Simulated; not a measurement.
This input was run:

```
crystal:
  lattice:
    - [7.0938118923, 0.0, 0.0]
    - [-3.5469059462, 6.1434213084, 0.0]
    - [0.0, 0.0, 15.5723267284]
  atoms:
    - { symbol: Li, position: [0.0, 0.5, 0.1666666667] }
    - { symbol: Li, position: [0.5, 0.5, 0.8333333333] }
    - { symbol: Li, position: [0.5, 0.0, 0.5] }
    - { symbol: Al, position: [0.5, 0.5, 0.3333333333] }
    - { symbol: Al, position: [0.5, 0.0, 0.0] }
    - { symbol: Al, position: [0.0, 0.5, 0.6666666667] }
    - { symbol: Cl, position: [0.7839245203, 0.595570613, 0.2541973675] }
    - { symbol: Cl, position: [0.8116460927, 0.595570613, 0.7458026325] }
    - { symbol: Cl, position: [0.2160754797, 0.404429387, 0.2541973675] }
    - { symbol: Cl, position: [0.1883539073, 0.404429387, 0.7458026325] }
    - { symbol: Cl, position: [0.7839245203, 0.1883539073, 0.0791359658] }
    - { symbol: Cl, position: [0.8116460927, 0.2160754797, 0.5875307009] }
    - { symbol: Cl, position: [0.2160754797, 0.8116460927, 0.0791359658] }
    - { symbol: Cl, position: [0.1883539073, 0.7839245203, 0.5875307009] }
    - { symbol: Cl, position: [0.404429387, 0.2160754797, 0.4124692991] }
    - { symbol: Cl, position: [0.595570613, 0.7839245203, 0.4124692991] }
    - { symbol: Cl, position: [0.595570613, 0.8116460927, 0.9208640342] }
    - { symbol: Cl, position: [0.404429387, 0.1883539073, 0.9208640342] }
basis:
  ecutwfc: 420
kpoints:
  mp_grid: { grid: [6, 6, 2] }
  band_path:
    path:
      - [[0.0, 0.0, 0.0], [0.5, 0.0, 0.0], [0.33333333, 0.33333333, 0.0], [0.0, 0.0, 0.0], [0.0, 0.0, 0.5], [0.5, 0.0, 0.5], [0.33333333, 0.33333333, 0.5], [0.0, 0.0, 0.5]]
      - [[0.5, 0.0, 0.5], [0.5, 0.0, 0.0]]
      - [[0.33333333, 0.33333333, 0.5], [0.33333333, 0.33333333, 0.0]]
    npoints: 10
hamiltonian:
  xc: pbe
scf:
  occupations: { method: gaussian, width: 0.02 }
  n_extra_bands: 45
output:
  forces: true
  stress: true
  eigenvalues: true
  populations: true
  dos: { projected: true, de: 0.02, nscf_kmesh: { grid: [9, 9, 3] } }
  bader: false
  write_density: true
  write_potential: true
  elf: true
  volumetric_format: npy
```

Run as:
```bash
dft run input.yaml --threads 1 --pin off --max-ram 2560MiB --backend cpu --events-out ev --progress --plain --runs-dir out
```

What will the band structure look like? The path is Γ–M–K–Γ–A–L–H–A|L–M|H–K.

An insulator. The gap along this path is 5.43 eV, from the valence-band top at A to the conduction-band bottom at Γ; the smallest direct gap, at Γ, is only slightly larger at 5.46 eV. The top valence level at A is a single band, not degenerate (spin aside). The next level lies only 0.05 eV lower. The top valence band spans 0.1 eV and the lowest conduction band 0.7 eV. The direct gaps are 6.22 eV at H, 5.46 eV at Γ and 5.69 eV at A.

The structure is an invented one, so it need not be a known or stable phase.

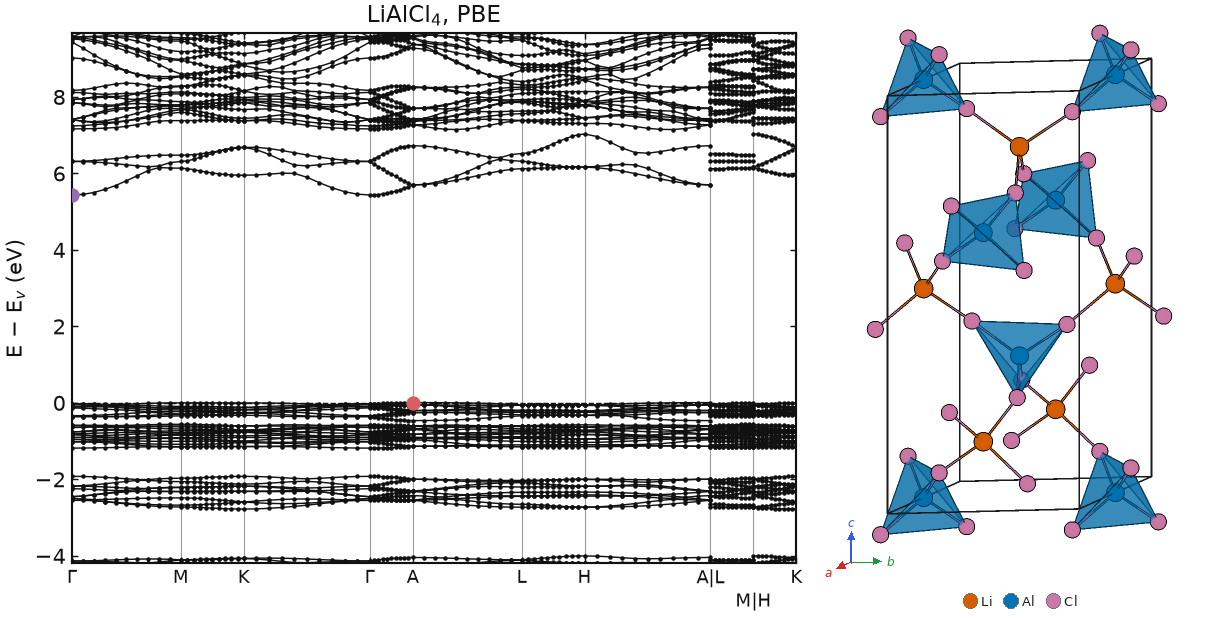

Band structure, beside the structure. Energies are counted from the top of the valence band.

Run time: the PBE single point behind this (18 atoms in its input) took 13 min on one thread of Arm Neoverse V1, with a peak memory of 1.9 GiB. The host was shared with other jobs. The program was a development build.
